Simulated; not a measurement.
# A series of single points on MgO

System: MgO (8 atoms in the cell).
Method: DFT PBE, scalar-relativistic, plane waves, PAW, PAW set soft_1, no spin polarisation.

The 7 runs differ only in the geometry, by an even scaling of the cell at fixed fractional positions. The structure derives from a Materials Project entry.

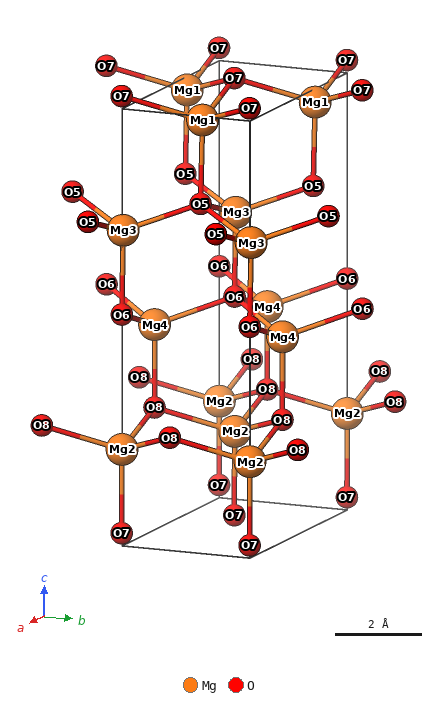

Figure 1. The structure of run 4 (ball-and-stick view of the cell 2 times as large as that of the calculation, set on its symmetry axes, seen slightly off an axis; bonded neighbours outside the cell are drawn too; atoms are numbered from 1 in the order of the input).

### Input of run 4
```yaml
crystal:
  lattice:
    - [3.2805263433, 0.0, 0.0]
    - [-1.6402631717, 2.8410191511, 0.0]
    - [0.0, 0.0, 10.5138967343]
  atoms:
    - { symbol: Mg, position: [0.3303351642, 0.6606703284, 0.9694906392] }
    - { symbol: Mg, position: [6.70576e-05, 0.0001341152, 0.2208211786] }
    - { symbol: Mg, position: [-0.0112845693, -0.0225691387, 0.7208211786] }
    - { symbol: Mg, position: [0.665865646, 0.3317312921, 0.4694906392] }
    - { symbol: O, position: [0.3507566583, 0.7015133167, 0.7800420079] }
    - { symbol: O, position: [0.0017643326, 0.0035286652, 0.5296443544] }
    - { symbol: O, position: [0.003935667, 0.0078713339, 0.0296443544] }
    - { symbol: O, position: [0.6663560761, 0.3327121521, 0.2800420079] }
basis:
  ecutwfc: 520.0
kpoints:
  mp_grid: { grid: [9, 9, 2] }
hamiltonian:
  xc: pbe
  pseudopotentials: { kind: paw, paw: { folder: soft_1 } }
scf:
  occupations: { method: gaussian, width: 0.05 }
output:
  forces: true
  stress: true
  eigenvalues: true
```

Command:
```bash
dft run input.yaml --threads 2 --pin off --max-ram 4096MiB --backend cpu --events-out ev --progress --plain --runs-dir out
```

Run 2 differs from it as follows:
```diff
-    - [3.2805263433, 0.0, 0.0]
-    - [-1.6402631717, 2.8410191511, 0.0]
-    - [0.0, 0.0, 10.5138967343]
+    - [3.2257415534, 0.0, 0.0]
+    - [-1.6128707767, 2.7935741313, 0.0]
+    - [0.0, 0.0, 10.3383146588]
```

### Results, with one run withheld

```tsv
run	volume per atom (Å³)	free energy per atom, from the lowest run given (meV)	pressure (GPa)	gap on the mesh (eV)
1	11.353	29.40	10.68	3.86
2	11.645	?	?	?
3	11.946	3.68	3.50	3.57
4	12.249	0.00	0.46	3.43
5	12.556	1.78	−2.26	3.29
6	12.873	8.74	−4.73	3.16
7	13.191	20.33	−6.91	3.04
```

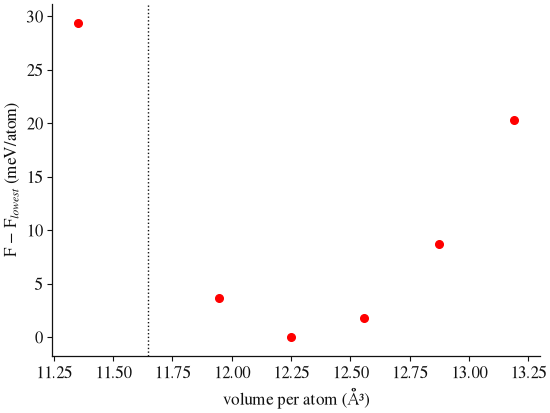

Figure 2. Free energy per atom of the runs given; the dotted line marks run 2.

Estimate the energy of run 2 from the others.

A cubic polynomial in V^(−2/3) (the Birch–Murnaghan form), fitted to the 6 runs given, misses them by under 0.01 meV per atom. With x = V^(−2/3) − 0.18730 Å⁻², it reads F = −0.02956 − 217.03 x + 2.7834e+05 x² + 60453 x³ (meV per atom). At run 2 it gives 13.41 meV per atom, and the run itself gives 13.40. The slope of the fit gives a pressure −dF/dV of 6.93 GPa there, and the run prints 6.92 GPa. The fit has its minimum at 12.298 Å³ per atom, where V d²F/dV² gives 114 GPa. Cell shape and fractional positions are held, so this is the stiffness under even scaling; the relaxed bulk modulus wasn't computed. The gap on the mesh goes, without turning, from 3.86 eV in run 1 to 3.04 eV in run 7; run 2 has 3.71 eV. These are gaps of this functional on this mesh, which can miss the band edges; they aren't the measured gap.

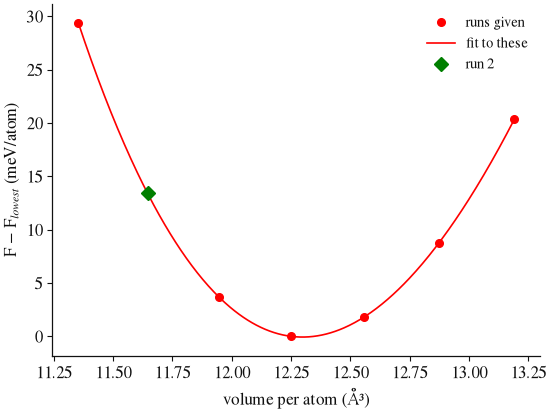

Figure 3. The fit and the withheld run.

### Output, shortened to warnings, some set-up lines, iterations and results (run 2)
```
Basis set: ecut = 520 eV, 2469 PW (Γ), exchange–correlation on 48×48×160 points (8 copies of the dense FFT grid, shifted against one another)
Symmetry: 2 space group operations
k-points: 50 of 162 (time reversal used)
Initial density: superposition of atomic densities (chi_scale 0.1, normalization cell, long waves kept (reshape's long-wave potential 0.00 eV rms))
[...]
SCF iter   1: F=—  HF=-9976.343143 eV  |F-HF|=—  |Δ(HF+E_count)|=         —  Δρ=7.16e-2  dr2=4.09e0  ethr=3.10e-3  ⟨swp⟩=6.4  Hψ=9000  notcnv=0  defer=1
SCF iter   2: F=—  HF=-9975.707465 eV  |F-HF|=—  |Δ(HF+E_count)|=   6.36e-1  Δρ=3.74e-2  dr2=1.32e0  ethr=3.10e-3  ⟨swp⟩=2.4  Hψ=3924  notcnv=0  defer=189
SCF iter   3: F=—  HF=-9975.652616 eV  |F-HF|=—  |Δ(HF+E_count)|=   5.48e-2  Δρ=6.60e-3  dr2=5.56e-2  ethr=2.06e-3  ⟨swp⟩=3.0  Hψ=3422  notcnv=0  defer=189
SCF iter   4: F=—  HF=-9975.666304 eV  |F-HF|=—  |Δ(HF+E_count)|=   1.37e-2  Δρ=1.48e-3  dr2=1.39e-3  ethr=8.69e-5  ⟨swp⟩=2.0  Hψ=2622  notcnv=0  defer=189
SCF iter   5: F=—  HF=-9975.668962 eV  |F-HF|=—  |Δ(HF+E_count)|=   2.66e-3  Δρ=2.16e-4  dr2=2.11e-5  ethr=2.17e-6  ⟨swp⟩=2.0  Hψ=3145  notcnv=0  defer=89
SCF iter   6: F=—  HF=-9975.669207 eV  |F-HF|=—  |Δ(HF+E_count)|=   2.45e-4  Δρ=6.92e-5  dr2=2.87e-6  ethr=3.29e-8  ⟨swp⟩=2.0  Hψ=3500  notcnv=0  defer=89
SCF iter   7: F=—  HF=-9975.669208 eV  |F-HF|=—  |Δ(HF+E_count)|=   1.03e-6  Δρ=1.63e-5  dr2=2.01e-7  ethr=4.48e-9  ⟨swp⟩=2.0  Hψ=3310  notcnv=0  defer=89
SCF iter   8: F=-9975.669209 eV  HF=-9975.669209 eV  |F-HF|=5.90e-9  |Δ(HF+E_count)|=   2.76e-7  Δρ=4.12e-6  dr2=1.22e-8  ethr=1.56e-10  ⟨swp⟩=9.8  Hψ=8702  notcnv=0
SCF 1 converged in 8 iterations: F = -9975.669209 eV  dr2 = 1.22e-8
SCF converged after 8 iterations
Free energy (F): -9975.669209 eV
Harris-Foulkes:  -9975.669209 eV  (|F-HF|=5.90e-9)
Internal energy: -9975.669209 eV  (E = F + TS)
E sigma→0 (E₀):  -9975.669209 eV
Fermi energy:    6.767189 eV
--- Per-component energies (eV) ---
  E_band       = -1330.435361
  E_kinetic    = 969.943462
  E_local      = -7793.462155  (includes V_loc(G=0)·N_el)
  E_nonlocal   = 989.064233
  E_hartree    = 2678.401057
  E_xc         = -400.410231
  E_vxc        = -512.636842  (∫ρ·V_xc dr)
  E_paw        = -1852.150454  (= ΣΔE_a)
  E_vpaw       = -340.144565  (= ΣTr[D̂ρ^β])
  E_aug_tail   = 0.000787  (compensation charges beyond the density's cutoff)
  E_ewald      = -4567.055908
  E_smearing   = -0.000000  (= −TS)
  E_closure    = 0.000000  (closes the sum)
  Σ components = -9975.669209   (vs F -9975.669209, Δ=0.00e0)
--- Forces (eV/Å), atoms counted from 1 ---
  atom   1  Mg     0.00000000     0.43636131    -0.02593912
  atom   2  Mg     0.00000000    -0.01379447     0.00015099
  atom   3  Mg     0.00000000     1.21273250    -0.21694552
  atom   4  Mg     0.00000000     0.11207477     0.01244895
  atom   5  O      0.00000000    -1.22637774     0.21489896
  atom   6  O      0.00000000    -0.15051465     0.01279436
  atom   7  O      0.00000000    -0.39862020     0.02062938
  atom   8  O      0.00000000     0.02814864    -0.01794795
  max |Σ_I F_I| component: 9.00e-5 eV/Å
--- Stress (GPa, compression-positive) ---
        9.003758       0.000000       0.000000
        0.000000       5.417698      -1.396627
        0.000000      -1.396642       6.346075
  P = ⅓ Tr σ = 6.9225 GPa (69.225 kbar)
```

Cost: 7 timed runs behind this (PBE single point; inputs of 8 atoms) took 18 to 21 s of wall time each (median 20 s), on 2 threads of Arm Neoverse N1. The hosts were shared with other jobs. The program was a development build.
